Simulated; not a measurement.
# Sn₃Bi: single-point calculation

The run: single-point calculation of Sn₃Bi (4 atoms in the cell). Method and program: DFT r2SCAN, scalar-relativistic, plane waves, PAW, no spin polarisation.

The structure derives from a Materials Project entry. Figures and captions count atoms from 1; the log counts them from 0 in places.

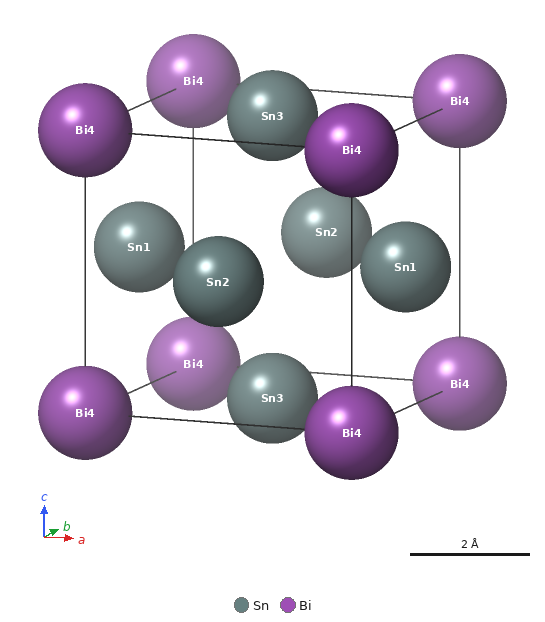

*The structure as given in the input (spheres-only view of the cell of the calculation, seen slightly off an axis; atoms are numbered from 1 in the order of the input). An atom can appear more than once, as a periodic image.*

Summary

| quantity | value |
| --- | --- |
| outcome | converged |
| space group (tolerance 0.01 Å) | Pm-3m (221) |
| electrons treated | 57 |
| free energy | −30525.9849 eV |
| Fermi energy | 10.973 eV |
| gap on the k-point mesh | none (metallic) |
| pressure | 0.20 GPa |
| largest force (length of the vector) | under 0.001 eV/Å |
| hardware | 1 thread of Intel Xeon @ 2.50GHz (Skylake/Cascade Lake), 189 GiB of memory available, shared host |
| wall time | 91 s |
| peak memory | 0.76 GiB |

Remarks

Spin–orbit coupling is left out, which matters for Bi.

Input
```yaml
crystal:
  lattice:
    - [4.8493661618, 0.0, 0.0]
    - [0.0, 4.8493661618, 0.0]
    - [0.0, 0.0, 4.8493661618]
  atoms:
    - { symbol: Sn, position: [0.0, 0.5, 0.5] }
    - { symbol: Sn, position: [0.5, 0.0, 0.5] }
    - { symbol: Sn, position: [0.5, 0.5, 0.0] }
    - { symbol: Bi, position: [0.0, 0.0, 0.0] }
basis:
  ecutwfc: 500
kpoints:
  mp_grid: { grid: [12, 12, 12] }
hamiltonian:
  xc: r2scan
scf:
  occupations: { method: gaussian, width: 0.15 }
output:
  forces: true
  stress: true
  eigenvalues: true
  write_density: true
  write_potential: true
  elf: true
  volumetric_format: npy
```

Launch command:
```bash
dft run input.yaml --threads 1 --pin off --max-ram 2560MiB --backend cpu --events-out ev --progress --plain --runs-dir out
```

Log
```
Engine: dft, x86_64-unknown-linux-gnu
Pseudopotentials: kind: paw
Pseudopotential: Sn, paw, valence charge 14, recommended cutoff 500 eV (meta_gga), Sn.paw
Pseudopotential: Bi, paw, valence charge 15, recommended cutoff 500 eV (meta_gga), Bi.paw
Functional definition: r2SCAN
  parameter k0 = 0.174
  parameter k1 = 0.065
  parameter a1 = 4.9479
  exchange = r2scan_x(k0 = k0, k1 = k1, a1 = a1)
  correlation = r2scan_c
Crystal: 4 atoms, lattice volume = 114.039 Å³
Basis set: ecut = 500 eV, 2945 PW (Γ), exchange–correlation on 144×144×144 points (64 copies of the dense FFT grid, shifted against one another)
Bands: 35, of which v1, the nominal top of the filled ones, is band 29 counted from 1 (28 counted from 0)
Symmetry: 48 space group operations
Space group: Pm-3m (ITA 221), of the structure as read, at distance tolerance 4.8e-5 Å
k-points: 84 of 1728
Non-local potential: Sn, projectors of the file, l = 0: 2, l = 1: 2, l = 2: 2, l = 3: 2
Non-local potential: Bi, projectors of the file, l = 0: 2, l = 1: 2, l = 2: 2, l = 3: 2
PAW form: soft (Blöchl's): semilocal exchange-correlation on the pseudo side does not see the compensation charge
PAW frozen core: Sn, regenerated for the run's functional (the file was generated under x = pbe(κ = 0.804, μ = 0.2195149727645171), c = pbe(β = 0.06672455060314922))
PAW frozen core: Bi, regenerated for the run's functional (the file was generated under x = pbe(κ = 0.804, μ = 0.2195149727645171), c = pbe(β = 0.06672455060314922))
PAW one-centre angular grid: Sn, 590 points (default); XC on 249 of its mesh's 2787 points in the sphere
PAW one-centre angular grid: Bi, 590 points (default); XC on 160 Gauss nodes
Initial density: superposition of atomic densities (neutral atoms: chi_scale 0, normalization atom), corrected by the library's trained network
Initial wavefunctions: pseudopotential atomic-orbital guess
Functional: x = r2scan, c = r2scan; τ floored in thin density (d = 2e-4 eV/Å³)
SCF iter   1: F=—  HF=-30525.960806 eV  |F-HF|=—  |Δ(HF+E_count)|=         —  Δρ=4.18e-3  dr2=1.21e-2  dr2_τ=5.27e-4  ethr=1.77e-3  ⟨swp⟩=7.0  Hψ=12382  notcnv=0
preconditioner: auto → Kerker (q_TF=auto, 2.430 Å⁻¹)  [metal: Δε(μ)=0.020 eV  Ē_g=20.138 eV  σ=0.150 eV  W_gap=0.07  n_scr=26 (ndim 8)  ℏωp=26.3 eV  f_vac=0.000  D(μ)=2.24/eV (n_scr^D=18)]
SCF iter   2: F=—  HF=-30525.982057 eV  |F-HF|=—  |Δ(HF+E_count)|=   2.13e-2  Δρ=2.22e-3  dr2=4.55e-3  dr2_τ=9.27e-5  ethr=2.13e-5  ⟨swp⟩=2.9  Hψ=6291  notcnv=0  defer=3
SCF iter   3: F=—  HF=-30525.984235 eV  |F-HF|=—  |Δ(HF+E_count)|=   2.18e-3  Δρ=6.44e-4  dr2=7.55e-4  dr2_τ=5.37e-6  ethr=7.99e-6  ⟨swp⟩=2.0  Hψ=3556  notcnv=0  defer=3
SCF iter   4: F=—  HF=-30525.984834 eV  |F-HF|=—  |Δ(HF+E_count)|=   5.99e-4  Δρ=2.57e-4  dr2=9.34e-5  dr2_τ=6.92e-7  ethr=1.32e-6  ⟨swp⟩=2.0  Hψ=3555  notcnv=0  defer=3
SCF iter   5: F=—  HF=-30525.984911 eV  |F-HF|=—  |Δ(HF+E_count)|=   7.74e-5  Δρ=4.88e-5  dr2=3.48e-6  dr2_τ=4.33e-8  ethr=1.64e-7  ⟨swp⟩=2.1  Hψ=3753  notcnv=0  defer=3
SCF iter   6: F=-30525.984914 eV  HF=-30525.984914 eV  |F-HF|=1.61e-7  |Δ(HF+E_count)|=   2.66e-6  Δρ=1.08e-5  dr2=9.76e-8  dr2_τ=3.98e-9  ethr=1.75e-10  ⟨swp⟩=13.6  Hψ=25602  notcnv=0
SCF 1 converged in 6 iterations: F = -30525.984914 eV  dr2 = 9.76e-8
  greatest PAW one-centre occupation: 0.991 electrons in one spin orbital (limit 2), on the Sn atom at site 0 (counted from 0), in its partial waves of l = 2
SCF converged after 6 iterations
Free energy (F): -30525.984914 eV
Harris-Foulkes:  -30525.984914 eV  (|F-HF|=1.61e-7)
Internal energy: -30525.959723 eV  (E = F + TS)
E sigma→0 (E₀):  -30525.972319 eV
Entropy (-TS):   -0.025191 eV (-6.298 meV/atom)
Fermi energy:    10.973081 eV
--- Per-component energies (eV) ---
  E_band       = -370.765566
  E_kinetic    = 857.425067
  E_local      = -3908.325451  (includes V_loc(G=0)·N_el)
  E_nonlocal   = 461.316241
  E_hartree    = 2017.763701
  E_xc         = -1266.118315
  E_vxc        = -471.813963  (∫ρ·V_xc dr)
  E_paw        = -23159.512137  (= ΣΔE_a)
  E_vpaw       = -1376.191677  (= ΣTr[D̂ρ^β])
  E_aug_tail   = -0.000258  (compensation charges beyond the density's cutoff)
  E_vtau       = 31.309844  (kinetic-family band-sum trace: ∫τ·v_τ [+ j·A + Jᵃ·Aᵃ] dr)
  E_ewald      = -5531.590078
  E_core_change = 3.081507  (= ΣΔE_core)
  E_smearing   = -0.025191  (= −TS)
  E_closure    = -0.000000  (closes the sum)
  Σ components = -30525.984914   (vs F -30525.984914, Δ=0.00e0)
--- Forces (eV/Å), atoms counted from 1 ---
  atom   1  Sn     0.00000000     0.00000000    -0.00000000
  atom   2  Sn     0.00000000    -0.00000000    -0.00000000
  atom   3  Sn     0.00000000    -0.00000000    -0.00000000
  atom   4  Bi     0.00000000     0.00000000    -0.00000000
  max |Σ_I F_I| component: 7.13e-29 eV/Å
--- Stress (GPa, compression-positive) ---
        0.195998      -0.000000      -0.000000
        0.000000       0.195998       0.000000
        0.000000       0.000000       0.195998
  P = ⅓ Tr σ = 0.1960 GPa (1.960 kbar)
--- Band table (eV; the first three rows and the last of 84) ---
  k-point 0: bands = ["-12.7688", "-12.7688", "-12.7688", "-12.7666", "-12.7666", "-11.4775", "-11.4775", "-11.4775", "-11.4546", "-11.4243", "-11.4243", "-11.3685", "-11.3685", "-11.3685", "-11.3232", "-11.3232", "-11.3112", "-11.2688", "-11.2688", "-11.2688", "-1.8850", "2.9895", "5.8000", "5.8000", "6.7866", "6.7866", "6.7866", "12.3259", "12.3259", "12.3259", "12.8395", "12.8395", "12.8395", "16.0655", "16.6373"]
  k-point 1: bands = ["-12.7688", "-12.7683", "-12.7683", "-12.7664", "-12.7661", "-11.4772", "-11.4743", "-11.4743", "-11.4525", "-11.4243", "-11.4225", "-11.3694", "-11.3694", "-11.3689", "-11.3250", "-11.3233", "-11.3129", "-11.2724", "-11.2724", "-11.2688", "-1.8469", "2.9055", "5.3344", "5.8185", "6.8415", "6.8415", "7.4326", "12.1153", "12.1731", "12.1731", "12.6212", "12.7749", "12.7749", "16.2863", "16.8096"]
  k-point 2: bands = ["-12.7686", "-12.7668", "-12.7668", "-12.7658", "-12.7645", "-11.4762", "-11.4651", "-11.4651", "-11.4464", "-11.4243", "-11.4175", "-11.3716", "-11.3716", "-11.3701", "-11.3302", "-11.3236", "-11.3176", "-11.2830", "-11.2830", "-11.2688", "-1.7355", "2.6333", "4.8141", "5.8706", "7.0051", "7.0051", "8.5100", "11.6235", "11.6235", "11.6479", "12.1334", "12.8525", "12.8525", "16.6002", "16.9333"]
  k-point 83: bands = ["-12.7667", "-12.7667", "-12.7667", "-12.7581", "-12.7581", "-11.4507", "-11.4350", "-11.4350", "-11.4350", "-11.4261", "-11.4261", "-11.4261", "-11.3573", "-11.3573", "-11.3332", "-11.3332", "-11.3332", "-11.2942", "-11.2942", "-11.2942", "-0.1219", "3.8467", "3.8467", "3.8467", "5.7785", "5.7785", "5.7785", "6.2062", "15.7595", "15.7595", "15.7595", "16.5397", "16.5397", "16.5397", "16.6927"]
```

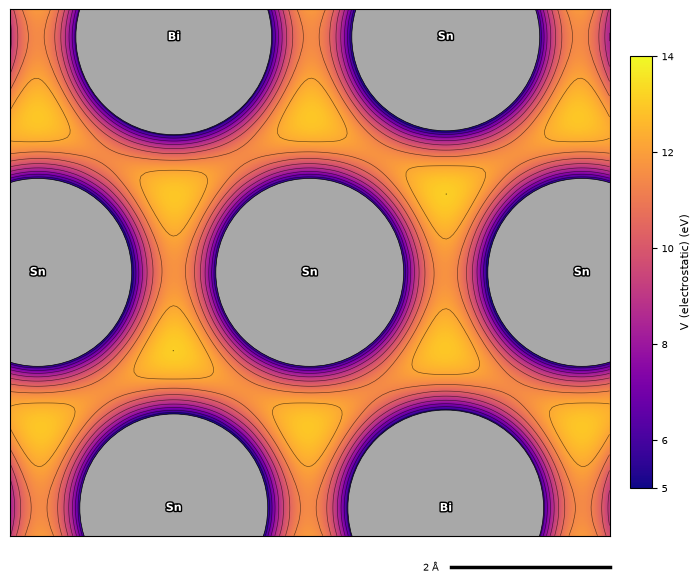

*Electrostatic potential energy of an electron on the (111) plane of the conventional cell. Grey discs, where drawn, cover atomic cores.*

The section cuts through Sn and Bi sites. Outside the cores the potential energy rises away from the atoms and is highest about 2.0 Å from the nearest atoms; outside the discs it spans about 8 eV, and its zero is arbitrary. Core electrons are frozen (PAW), so the fields are smoothed inside the atomic spheres.

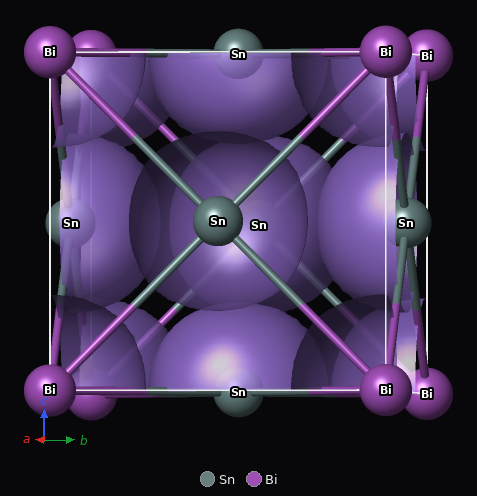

*Isosurface of the valence pseudo-density at 0.2 e/Å³ (purple), seen at an oblique angle. Sticks mark near contacts. The outline is the cell set on symmetry axes.*

At this value the density breaks into separate islands; it holds about 85 % of the electrons treated as valence (semicore included). It is pinched off along the Sn–Bi (3.43 Å) contacts. On the grid the lowest density along these lines, outside the cores, is 0.14 e/Å³ (Sn–Bi, 3.43 Å).

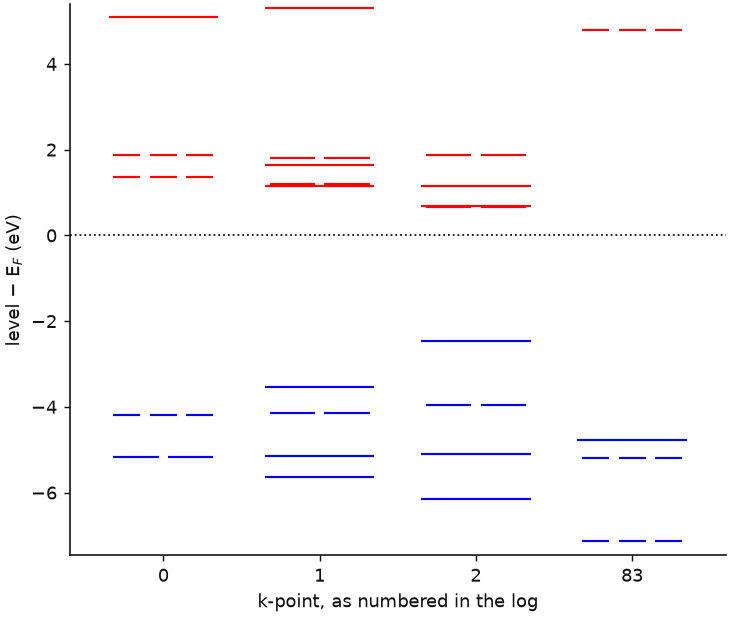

*Kohn–Sham levels near the Fermi level (dotted) at the few k-points that the log prints; levels within 0.02 eV of each other stand side by side.*

The system is metallic on the full mesh.
